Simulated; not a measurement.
# Formation energy of O_i in TiO₂

An O interstitial, placed in a void with 4 neighbours (O_i) in TiO₂ (I4₁/amd), in a supercell of 96 atoms, by r²SCAN. Zero on the horizontal axis is the valence edge.

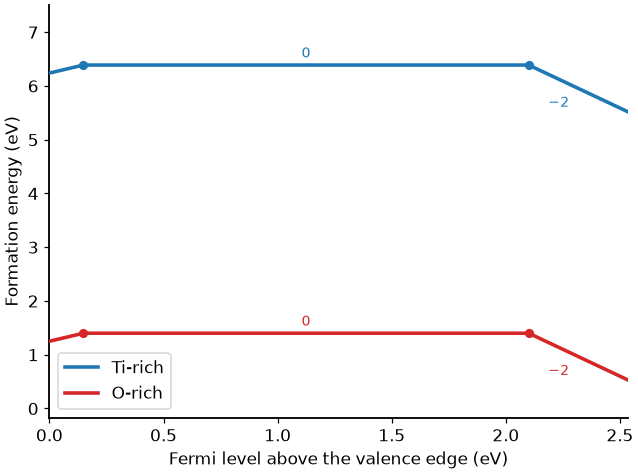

As the Fermi level rises through the gap, the lowest state goes +1 → 0 → −2. The transition levels are ε(+1/0) = 0.15 eV and ε(0/−2) = 2.10 eV, counted from the valence edge. −1 is never the lowest state: the defect goes from 0 straight to −2, which is called negative-U behaviour. ε(+1/0) lies so close to a band edge that a cell of 96 atoms can't tell it from a shallow level. Going from Ti-rich to O-rich conditions lowers all formation energies by 4.99 eV and leaves the transition levels where they are. Each limit is set by that element alone; where another compound of these elements is stable, the true range is narrower. Charge states from +1 to −2 were run. Only this site was run; in some charge states another one may be lower. The corrections for finite cell size reach 0.16 eV. The gap is 2.54 eV in r²SCAN, as a rule still less than the measured one.

Unless a measurement is named, the values are calculated.

Measured cost of this study's runs, whether or not they are used above, on shared hosts:

| run | level | formula | atoms | charge | k-mesh | cutoff | hardware | runs | wall time |
| --- | --- | --- | --- | --- | --- | --- | --- | --- | --- |
| cell relaxation | r2SCAN | TiO2 | 6 | 0 | 10×10×10 | 500 eV | 1 × NVIDIA GB200 (shared by up to 2 runs) with 32 threads of Arm Neoverse V2 | 1 | 5.2 s |
| SCF | r2SCAN | TiO2 | 6 | 0 | 10×10×10 | 500 eV | 1 × NVIDIA GB200 (shared by up to 2 runs) with 32 threads of Arm Neoverse V2 | 1 | 1.7 s |
| SCF | r2SCAN | TiO2 | 96 | 0 | 1×1×1 | 500 eV | 1 × NVIDIA GB200 (shared by up to 2 runs) with 32 threads of Arm Neoverse V2 | 1 | 2.2 s |
| relaxation of atoms | r2SCAN | TiO2 | 96 | 0 | 1×1×1 | 500 eV | 1 × NVIDIA GB200 (shared by up to 2 runs) with 32 threads of Arm Neoverse V2 | 2 | 2.5 to 5.4 s each |
| relaxation of atoms | r2SCAN | Ti32O65 | 97 | -2 to 0 | 1×1×1 | 500 eV | 1 × NVIDIA GB200 (shared by up to 2 runs) with 32 threads of Arm Neoverse V2 | 2 | 12 to 15 s each |
| relaxation of atoms | r2SCAN, spin-polarised | Ti32O65 | 97 | -2 to +1 | 1×1×1 | 500 eV | 1 × NVIDIA GB200 (shared by up to 2 runs) with 32 threads of Arm Neoverse V2 | 4 | 18 to 31 s each |
| relaxation of atoms | r2SCAN | TiO2 | 24 | 0 | 2×2×1 | 500 eV | 1 × NVIDIA GB200 (shared by up to 2 runs) with 32 threads of Arm Neoverse V2 | 1 | 2.7 s |
| SCF and bands | r2SCAN | TiO2 | 6 | 0 | 10×10×10 | 500 eV | 1 × NVIDIA GB200 (shared by up to 2 runs) with 32 threads of Arm Neoverse V2 | 2 | 2.5 to 3.5 s each |
| SCF, from a saved state | r2SCAN | Ti32O65 | 97 | -2 to 0 | 2×2×2 | 500 eV | 1 × NVIDIA GB200 (shared by up to 2 runs) with 32 threads of Arm Neoverse V2 | 6 | 3.5 to 5.1 s each |
| SCF and fields at the nuclei, from a saved state | r2SCAN, spin-polarised | Ti32O65 | 97 | -2 to +1 | 2×2×2 | 500 eV | 1 × NVIDIA GB200 (shared by up to 2 runs) with 32 threads of Arm Neoverse V2 | 4 | 11 to 13 s each |
| SCF | r2SCAN | TiO2 | 24 | 0 | 4×4×2 | 500 eV | 1 × NVIDIA GB200 (shared by up to 2 runs) with 32 threads of Arm Neoverse V2 | 1 | 1.3 s |
| place-levels (post-processing) | r2SCAN | Ti32O65 | 97 | 0 | – | – | 32 threads of Arm Neoverse V2 | 1 | 0.7 s |

Each time is that of one step. Some steps read the files of earlier runs, which need not all be listed here.
